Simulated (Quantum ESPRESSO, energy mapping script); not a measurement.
# Spin model of MnS2 monolayer from collinear orders

Aim: the exchange couplings of MnS2 monolayer from the energies of a few collinear orders, and the ordering temperature that they give.

Method: PBE with U = 4.6 eV on Mn d, ortho-atomic projectors; plane waves, U on orthogonalised atomic orbitals unless named otherwise, collinear spin, no spin–orbit coupling, in Quantum ESPRESSO 7.5.

## 1. Set-up

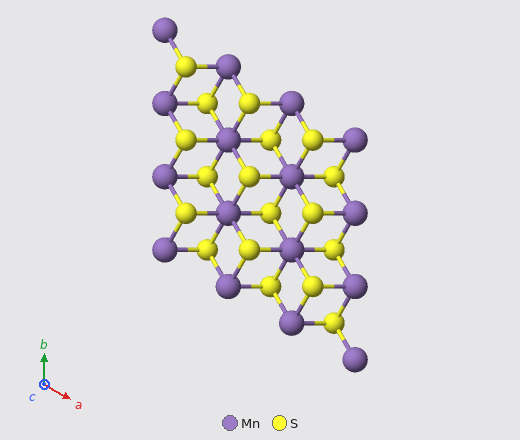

Start, viewed from above; manganese light purple, sulfur yellow. 3×3×1 cells are drawn. Some periodic images of atoms are drawn too.

The cell holds 3 atoms: 1 Mn and 2 S. Cell: a = 3.362 Å, b = 3.362 Å, c = 17.614 Å, α = 90.0°, β = 90.0°, γ = 120.0°. It derives from MnS2. one layer cut from the bulk crystal, unrelaxed, 15 A of vacuum. Vacuum lies along c.

The cell comes from a database of computed structures, and need not be the one that the compound takes in experiment.

The U corrects the self-interaction that lets semilocal functionals spread d and f electrons too far. Its value here is typed, not computed. These runs use Quantum ESPRESSO.

## 2. A first run with parallel moments

One run in the crystal's own cell, under PBE with U = 3.4 eV on Mn d, ortho-atomic projectors, Quantum ESPRESSO with GBRV potentials, shows which elements keep a moment. Transition or f elements with 0.3 μB or more enter the spin model; moments induced on other atoms do not.

pw.in

```
&control
  calculation = 'scf'
  prefix = 'pw'
  outdir = './tmp/'
  pseudo_dir = './pseudo/'
  verbosity = 'low'
/
&system
  ibrav = 0
  nat = 3
  ntyp = 2
  ecutwfc = 45
  ecutrho = 360
  nbnd = 24
  occupations = 'smearing'
  smearing = 'fd'
  degauss = 0.00367493
  nspin = 2
  starting_magnetization(1) = 0.3000
/
&electrons
  conv_thr = 7.5e-09
  electron_maxstep = 120
  mixing_beta = 0.3
  mixing_mode = 'plain'
/
ATOMIC_SPECIES
  Mn 54.9380 Mn.upf
  S 32.0600 S.upf
CELL_PARAMETERS angstrom
  3.36215786 0.00000000 0.00000000
  -1.68107893 2.91171412 0.00000000
  0.00000000 0.00000000 17.61412800
ATOMIC_POSITIONS crystal
  Mn 0.00000000 0.00000000 0.50000000
  S 0.33333333 0.66666667 0.57420500
  S 0.66666667 0.33333333 0.42579500
K_POINTS automatic
  8 8 1 0 0 0
HUBBARD {ortho-atomic}
U Mn-3d 3.4
```

Run with:

```
> OMP_NUM_THREADS=1 mpirun -n 4 pw.x -nk 4 -in pw.in > pw.out
```

Output:

```text
Program PWSCF v.7.5 starts
[...]
unit-cell volume          =    1163.6559 (a.u.)^3
     number of atoms/cell      =            3
[...]
number of electrons       =        27.00
     number of Kohn-Sham states=           24
     kinetic-energy cutoff     =      45.0000  Ry
     charge density cutoff     =     360.0000  Ry
     scf convergence threshold =      7.5E-09
[...]
Exchange-correlation=  SLA  PW   PBX  PBC
[...]
Hubbard projectors: ortho-atomic
     Hubbard parameters of DFT+U (Dudarev formulation) in eV:
[...]
atomic species   magnetization
[...]
12 Sym. Ops., with inversion, found
[...]
number of k points=    10  Fermi-Dirac smearing, width (Ry)=  0.0037
[...]
Number of occupied Hubbard levels =    5.0000
     Atomic wfc used for Hubbard projectors are orthogonalized
[...]
iteration #  1     ecut=    45.00 Ry     beta= 0.30
[...]
Number of occupied Hubbard levels =    4.4787
[...]
total energy              =    -259.07071642 Ry
     estimated scf accuracy    <       1.12773016 Ry
     total magnetization       =     3.00 Bohr mag/cell
     absolute magnetization    =     4.13 Bohr mag/cell
     iteration #  2     ecut=    45.00 Ry     beta= 0.30
[...]
total energy              =    -259.25078336 Ry
     estimated scf accuracy    <       0.80814107 Ry
     total magnetization       =     3.05 Bohr mag/cell
     absolute magnetization    =     3.96 Bohr mag/cell
     iteration #  3     ecut=    45.00 Ry     beta= 0.30
[...]
total energy              =    -259.36425961 Ry
     estimated scf accuracy    <       0.04837124 Ry
     total magnetization       =     3.00 Bohr mag/cell
     absolute magnetization    =     4.26 Bohr mag/cell
[...]
total energy              =    -259.38162523 Ry
[...]
iteration # 13     ecut=    45.00 Ry     beta= 0.30
[...]
total energy              =    -259.38162533 Ry
     estimated scf accuracy    <       0.00000021 Ry
     total magnetization       =     3.00 Bohr mag/cell
     absolute magnetization    =     4.23 Bohr mag/cell
     iteration # 14     ecut=    45.00 Ry     beta= 0.30
[...]
Magnetic moment per site  (integrated on atomic sphere of radius R)
     atom   1 (R=0.287)  charge= 12.8544  magn=  3.3364
     atom   2 (R=0.287)  charge=  3.9146  magn= -0.2207
     atom   3 (R=0.287)  charge=  3.9146  magn= -0.2207
     End of self-consistent calculation
     =================== HUBBARD OCCUPATIONS ===================
     ------------------------ ATOM    1 ------------------------
     Tr[ns(  1)] (up, down, total) =   4.48842  0.88881  5.37724
     Atomic magnetic moment for atom   1 =   3.59961
     SPIN  1
     eigenvalues:
       0.758  0.758  0.990  0.991  0.991
     eigenvectors (columns):
       0.000 -0.000 -1.000 -0.000 -0.000
      -0.372 -0.737  0.000 -0.533 -0.184
[...]
occupation matrix ns (before diag.):
[...]
SPIN  2
     eigenvalues:
[...]
eigenvectors (columns):
[...]
occupation matrix ns (before diag.):
[...]
-0.000  0.000  0.126  0.160  0.000
      -0.000  0.126  0.000  0.000  0.160
     Number of occupied Hubbard levels =    5.3772
 ------ SPIN UP ------------
          k = 0.0000 0.0000 0.0000 (  5939 PWs)   bands (ev):
   -83.3812 -52.0874 -52.0808 -52.0808 -15.5625 -13.8034  -7.6445  -6.8872
    -6.8871  -5.8712  -5.8712  -4.0511  -2.4878  -1.3078  -1.3078   0.3674
     0.3674   3.5890   3.9827   4.5658   4.7207   6.1968   6.4306   7.3250
          k = 0.0000 0.1443 0.0000 (  5923 PWs)   bands (ev):
[...]
k = 0.0000 0.2887 0.0000 (  5908 PWs)   bands (ev):
[...]
k = 0.0000-0.5774 0.0000 (  5954 PWs)   bands (ev):
[...]
------ SPIN DOWN ----------
[...]
k = 0.0000-0.5774 0.0000 (  5954 PWs)   bands (ev):
[...]
k = 0.2500 0.4330 0.0000 (  5921 PWs)   bands (ev):
[...]
k = 0.2500 0.5774 0.0000 (  5943 PWs)   bands (ev):
[...]
-5.4153  -4.4045  -3.7234  -3.6882   0.7323   0.9288   1.2202   1.5143
     1.6111   5.8370   6.6926   6.8530   8.2046   8.2545   8.5188   8.9137
     the Fermi energy is    -1.2693 ev
!    total energy              =    -259.38162542 Ry
     estimated scf accuracy    <          5.9E-09 Ry
     smearing contrib. (-TS)   =      -0.00022611 Ry
     internal energy E=F+TS    =    -259.38139931 Ry
     The total energy is F=E-TS. E is the sum of the following terms:
     one-electron contribution =   -1068.89149798 Ry
     hartree contribution      =     534.48002923 Ry
     xc contribution           =     -43.49842895 Ry
     ewald contribution        =     318.39899519 Ry
     Hubbard energy            =       0.12950321 Ry
     total magnetization       =     3.00 Bohr mag/cell
     absolute magnetization    =     4.23 Bohr mag/cell
     convergence has been achieved in  14 iterations
=------------------------------------------------------------------------------=
   JOB DONE.
=------------------------------------------------------------------------------=
```

It took 53 s on 4 MPI ranks of Intel Xeon Platinum 8223CL at 3.00GHz (Skylake/Cascade Lake), shared host; peak memory 0.98 GiB.

Spin moment in the sphere by atom:

```csv
atom,spin moment in the sphere (μB)
Mn1,3.34
S2,-0.22
S3,-0.22
```

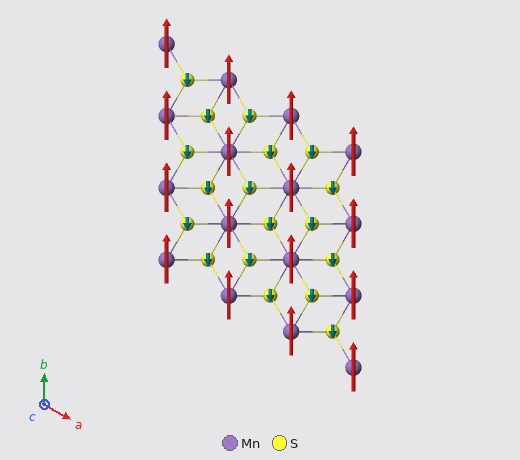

Spin moment in the sphere as arrows, the longest 3.34 μB. Up and down stand for the sign. Arrows give size and sign along the axis of quantisation, drawn up and down the page. Each arrow also spans its atom, so small moments look longer than they are. The two directions have two colours. 3×3×1 cells are drawn. Some periodic images of atoms are drawn too.

The run ends ferromagnetic; Mn carries the moments.

## 3. Run 1 (parallel; cell A, 6 atoms)

Each cell gets its own parallel run on the same mesh, so that most of the mesh error cancels in the differences.

The potential files are GBRV's for PBE; pw.x takes the functional from them.

pw.in

```
&control
  calculation = 'scf'
  prefix = 'pw'
  outdir = './tmp/'
  pseudo_dir = './pseudo/'
  verbosity = 'low'
/
&system
  ibrav = 0
  nat = 6
  ntyp = 2
  ecutwfc = 45
  ecutrho = 360
  nbnd = 44
  occupations = 'smearing'
  smearing = 'fd'
  degauss = 0.00367493
  nspin = 2
  starting_magnetization(1) = 0.3000
/
&electrons
  conv_thr = 1.5e-08
  electron_maxstep = 120
  mixing_beta = 0.3
  mixing_mode = 'plain'
/
ATOMIC_SPECIES
  Mn 54.9380 Mn.upf
  S 32.0600 S.upf
CELL_PARAMETERS angstrom
  3.36215786 0.00000000 0.00000000
  -3.36215786 5.82342824 0.00000000
  0.00000000 0.00000000 17.61412800
ATOMIC_POSITIONS crystal
  Mn 0.00000000 0.00000000 0.50000000
  Mn 0.00000000 0.50000000 0.50000000
  S 0.33333333 0.33333333 0.57420500
  S 0.33333333 0.83333333 0.57420500
  S 0.66666667 0.16666667 0.42579500
  S 0.66666667 0.66666667 0.42579500
K_POINTS automatic
  8 4 1 0 0 0
HUBBARD {ortho-atomic}
U Mn-3d 4.6
```

Output:

```text
[banner, memory and clock lines left out]
Program PWSCF v.7.5 starts
[...]
unit-cell volume          =    2327.3118 (a.u.)^3
     number of atoms/cell      =            6
[...]
number of electrons       =        54.00
     number of Kohn-Sham states=           44
     kinetic-energy cutoff     =      45.0000  Ry
     charge density cutoff     =     360.0000  Ry
     scf convergence threshold =      1.5E-08
[...]
Exchange-correlation=  SLA  PW   PBX  PBC
[...]
Hubbard projectors: ortho-atomic
     Hubbard parameters of DFT+U (Dudarev formulation) in eV:
[...]
atomic species   magnetization
[...]
4 Sym. Ops., with inversion, found
[...]
number of k points=    13  Fermi-Dirac smearing, width (Ry)=  0.0037
[...]
Number of occupied Hubbard levels =   10.0000
     Atomic wfc used for Hubbard projectors are orthogonalized
[...]
iteration #  1     ecut=    45.00 Ry     beta= 0.30
[...]
Number of occupied Hubbard levels =    9.0922
[...]
total energy              =    -518.16389848 Ry
     estimated scf accuracy    <       1.95341810 Ry
     total magnetization       =     6.00 Bohr mag/cell
     absolute magnetization    =     8.80 Bohr mag/cell
     iteration #  2     ecut=    45.00 Ry     beta= 0.30
[...]
total energy              =    -518.52565588 Ry
     estimated scf accuracy    <       0.82694480 Ry
     total magnetization       =     6.13 Bohr mag/cell
     absolute magnetization    =     8.90 Bohr mag/cell
     iteration #  3     ecut=    45.00 Ry     beta= 0.30
[...]
total energy              =    -518.65045869 Ry
     estimated scf accuracy    <       0.06196241 Ry
     total magnetization       =     6.02 Bohr mag/cell
     absolute magnetization    =     9.13 Bohr mag/cell
     iteration #  4     ecut=    45.00 Ry     beta= 0.30
[...]
total energy              =    -518.66491546 Ry
     estimated scf accuracy    <       0.03917046 Ry
     total magnetization       =     6.03 Bohr mag/cell
     absolute magnetization    =     9.22 Bohr mag/cell
     iteration #  5     ecut=    45.00 Ry     beta= 0.30
[...]
total energy              =    -518.66850998 Ry
     estimated scf accuracy    <       0.03859863 Ry
     total magnetization       =     6.00 Bohr mag/cell
     absolute magnetization    =     9.17 Bohr mag/cell
     iteration #  6     ecut=    45.00 Ry     beta= 0.30
[...]
total energy              =    -518.67659325 Ry
     estimated scf accuracy    <       0.00354343 Ry
     total magnetization       =     6.00 Bohr mag/cell
     absolute magnetization    =     9.24 Bohr mag/cell
     iteration #  7     ecut=    45.00 Ry     beta= 0.30
[...]
total energy              =    -518.67646421 Ry
     estimated scf accuracy    <       0.00156914 Ry
     total magnetization       =     6.00 Bohr mag/cell
     absolute magnetization    =     9.24 Bohr mag/cell
     iteration #  8     ecut=    45.00 Ry     beta= 0.30
[...]
total energy              =    -518.67663015 Ry
     estimated scf accuracy    <       0.00009851 Ry
     total magnetization       =     6.00 Bohr mag/cell
     absolute magnetization    =     9.23 Bohr mag/cell
     iteration #  9     ecut=    45.00 Ry     beta= 0.30
[...]
total energy              =    -518.67665065 Ry
     estimated scf accuracy    <       0.00003934 Ry
     total magnetization       =     6.00 Bohr mag/cell
     absolute magnetization    =     9.23 Bohr mag/cell
     iteration # 10     ecut=    45.00 Ry     beta= 0.30
[...]
total energy              =    -518.67665441 Ry
     estimated scf accuracy    <       0.00000488 Ry
     total magnetization       =     6.00 Bohr mag/cell
     absolute magnetization    =     9.23 Bohr mag/cell
     iteration # 11     ecut=    45.00 Ry     beta= 0.30
[...]
total energy              =    -518.67665689 Ry
     estimated scf accuracy    <       0.00000063 Ry
     total magnetization       =     6.00 Bohr mag/cell
     absolute magnetization    =     9.22 Bohr mag/cell
     iteration # 12     ecut=    45.00 Ry     beta= 0.30
[...]
total energy              =    -518.67665720 Ry
     estimated scf accuracy    <       0.00000046 Ry
     total magnetization       =     6.00 Bohr mag/cell
     absolute magnetization    =     9.22 Bohr mag/cell
     iteration # 13     ecut=    45.00 Ry     beta= 0.30
[...]
total energy              =    -518.67665751 Ry
     estimated scf accuracy    <       0.00000022 Ry
     total magnetization       =     6.00 Bohr mag/cell
     absolute magnetization    =     9.22 Bohr mag/cell
     iteration # 14     ecut=    45.00 Ry     beta= 0.30
[...]
Magnetic moment per site  (integrated on atomic sphere of radius R)
[...]
Atomic magnetic moment for atom   1 =   3.80008
     SPIN  1
     eigenvalues:
       0.799  0.799  0.991  0.992  0.992
     eigenvectors (columns):
       0.000  0.000 -1.000 -0.000 -0.000
      -0.824  0.000 -0.000 -0.566  0.000
      -0.000 -0.824  0.000 -0.000 -0.566
      -0.000 -0.566 -0.000  0.000  0.824
      -0.566  0.000  0.000  0.824 -0.000
     occupation matrix ns (before diag.):
       0.991 -0.000  0.000  0.000  0.000
      -0.000  0.861 -0.000  0.000 -0.090
       0.000 -0.000  0.861 -0.090  0.000
       0.000  0.000 -0.090  0.930 -0.000
[...]
SPIN  2
     eigenvalues:
[...]
eigenvectors (columns):
[...]
occupation matrix ns (before diag.):
[...]
------------------------ ATOM    2 ------------------------
     Tr[ns(  2)] (up, down, total) =   4.57356  0.77348  5.34704
     Atomic magnetic moment for atom   2 =   3.80008
     SPIN  1
     eigenvalues:
[...]
eigenvectors (columns):
[...]
occupation matrix ns (before diag.):
[...]
SPIN  2
     eigenvalues:
[...]
eigenvectors (columns):
[...]
occupation matrix ns (before diag.):
       0.053  0.000 -0.000 -0.000  0.000
       0.000  0.220  0.000 -0.000  0.115
      -0.000  0.000  0.220  0.115  0.000
      -0.000 -0.000  0.115  0.140 -0.000
       0.000  0.115  0.000 -0.000  0.140
     Number of occupied Hubbard levels =   10.6941
 ------ SPIN UP ------------
          k = 0.0000 0.0000 0.0000 ( 11893 PWs)   bands (ev):
   -83.4560 -83.4545 -52.1801 -52.1641 -52.1634 -52.1610 -52.1578 -52.1578
   -15.5434 -13.7635 -13.7066 -13.5530  -8.5032  -8.0712  -7.4281  -7.4281
    -7.1784  -6.9473  -6.4552  -6.4551  -6.2229  -5.9481  -5.5947  -4.8116
    -4.2408  -3.3379  -3.2279  -2.4503  -1.2691  -1.2691  -0.4126  -0.0520
     0.2822   0.2822   3.6036   3.9968   4.1036   4.5793   4.7118   5.0469
     6.1289   6.2137   6.3283   6.4324
          k = 0.0000 0.1443 0.0000 ( 11867 PWs)   bands (ev):
   -83.4558 -83.4547 -52.1768 -52.1637 -52.1626 -52.1614 -52.1611 -52.1586
   -15.3466 -14.1219 -13.7139 -13.5180  -8.2224  -7.9299  -7.5419  -7.2933
    -7.2132  -6.8805  -6.5327  -6.4928  -6.4861  -6.4648  -4.9164  -4.5345
    -4.3090  -3.0951  -2.8812  -2.2511  -1.9973  -1.4988  -0.6461  -0.5304
    -0.0406   0.1546   3.9060   4.2503   4.2590   4.9021   5.3938   5.4940
     5.8499   6.1358   6.3534   6.9152
          k = 0.0000-0.2887 0.0000 ( 11816 PWs)   bands (ev):
[...]
5.7766   5.7766   6.5525   6.5525
          k = 0.1250 0.0722 0.0000 ( 11864 PWs)   bands (ev):
[...]
6.3534   6.4745   6.6801   6.9153
          k = 0.1250 0.2165 0.0000 ( 11858 PWs)   bands (ev):
[...]
6.4468   6.4589   6.5208   6.7106
          k = 0.2500 0.1443 0.0000 ( 11829 PWs)   bands (ev):
[...]
6.5525   6.9186   7.0143   7.5182
          k = 0.2500 0.2887 0.0000 ( 11870 PWs)   bands (ev):
[...]
6.5208   6.5208   6.9042   6.9043
          k = 0.2500 0.0000 0.0000 ( 11866 PWs)   bands (ev):
[...]
6.6144   6.6383   6.7106   7.8434
          k = 0.3750 0.2165 0.0000 ( 11885 PWs)   bands (ev):
[...]
6.4745   6.6801   6.8897   7.3374
          k = 0.3750-0.0722 0.0000 ( 11878 PWs)   bands (ev):
[...]
6.6383   6.9041   7.1488   7.6782
          k =-0.5000-0.2887 0.0000 ( 11908 PWs)   bands (ev):
[...]
k =-0.5000-0.1443 0.0000 ( 11882 PWs)   bands (ev):
[...]
k =-0.5000-0.5774 0.0000 ( 11842 PWs)   bands (ev):
[...]
------ SPIN DOWN ----------
          k = 0.0000 0.0000 0.0000 ( 11893 PWs)   bands (ev):
[...]
k = 0.0000 0.1443 0.0000 ( 11867 PWs)   bands (ev):
[...]
k = 0.0000-0.2887 0.0000 ( 11816 PWs)   bands (ev):
[...]
k = 0.1250 0.0722 0.0000 ( 11864 PWs)   bands (ev):
[...]
k = 0.1250 0.2165 0.0000 ( 11858 PWs)   bands (ev):
[...]
k = 0.2500 0.1443 0.0000 ( 11829 PWs)   bands (ev):
[...]
k = 0.2500 0.2887 0.0000 ( 11870 PWs)   bands (ev):
[...]
k = 0.2500 0.0000 0.0000 ( 11866 PWs)   bands (ev):
[...]
k = 0.3750 0.2165 0.0000 ( 11885 PWs)   bands (ev):
[...]
6.6893   7.0075   7.0245   7.4672
          k = 0.3750-0.0722 0.0000 ( 11878 PWs)   bands (ev):
[...]
6.8531   7.0534   7.3104   8.2491
          k =-0.5000-0.2887 0.0000 ( 11908 PWs)   bands (ev):
[...]
6.9182   6.9182   7.9311   7.9312
          k =-0.5000-0.1443 0.0000 ( 11882 PWs)   bands (ev):
[...]
7.0245   7.0245   7.6059   7.6059
          k =-0.5000-0.5774 0.0000 ( 11842 PWs)   bands (ev):
   -79.2381 -79.2381 -48.0585 -48.0585 -48.0476 -48.0475 -48.0468 -48.0468
   -14.0889 -14.0889 -13.6021 -13.6021  -6.1805  -6.1805  -5.9591  -5.9591
    -5.0131  -5.0131  -4.1420  -4.1420  -4.0958  -4.0958  -3.2020  -3.2020
     1.1194   1.1194   1.3704   1.3705   1.6711   1.6711   2.1317   2.1318
     2.1569   2.1569   5.8363   5.8363   5.9552   5.9552   7.1259   7.1259
     7.6317   7.6318   7.9536   7.9546
     the Fermi energy is    -1.3421 ev
!    total energy              =    -518.67665760 Ry
     estimated scf accuracy    <          5.3E-09 Ry
     smearing contrib. (-TS)   =      -0.00076735 Ry
     internal energy E=F+TS    =    -518.67589026 Ry
     The total energy is F=E-TS. E is the sum of the following terms:
     one-electron contribution =   -2137.66720068 Ry
     hartree contribution      =    1068.95762825 Ry
     xc contribution           =     -87.07762926 Ry
     ewald contribution        =     636.79799038 Ry
     Hubbard energy            =       0.31332106 Ry
     total magnetization       =     6.00 Bohr mag/cell
     absolute magnetization    =     9.22 Bohr mag/cell
     convergence has been achieved in  14 iterations
```

The job ended after 3.6 min (4 MPI ranks; peak memory 2 GiB).

Spin moment in the sphere by atom:

```csv
atom,spin moment in the sphere (μB)
Mn1,3.52
Mn2,3.52
S3,-0.29
S4,-0.29
S5,-0.29
S6,-0.29
```

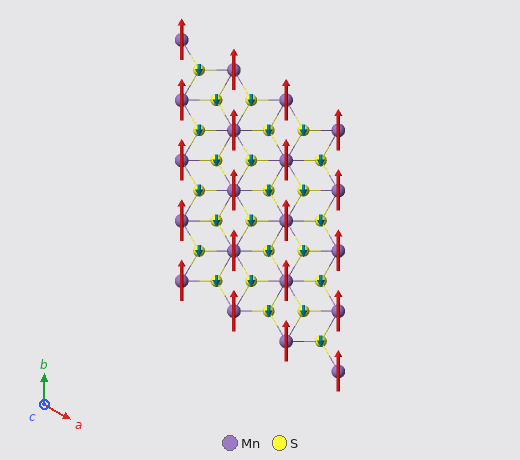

Spin moment in the sphere as arrows, the longest 3.52 μB. Up and down stand for the sign. Arrows give size and sign along the axis of quantisation, drawn up and down the page. Each arrow also spans its atom, so small moments look longer than they are. The two directions have two colours. 3×2×1 cells are drawn. Some periodic images of atoms are drawn too.

The run ends ferromagnetic.

[end of part 1 of 2]

[Logs and program files are shortened in this print: banners, set-up blocks, solver, clock and traceback lines can be left out without a mark of their own.]

[Logs are printed without paths, hosts, clocks, repeated set-up lines and the standing remarks that a program may print on its own settings, such as how far it seeks lower states.]

[Hosts, paths, dates, database ids (printed as entryN), source tags and the programs' standing remarks are cut or masked in the printed files.]

[Where a cell is said to come from a database of computed structures, the database is the Materials Project.]
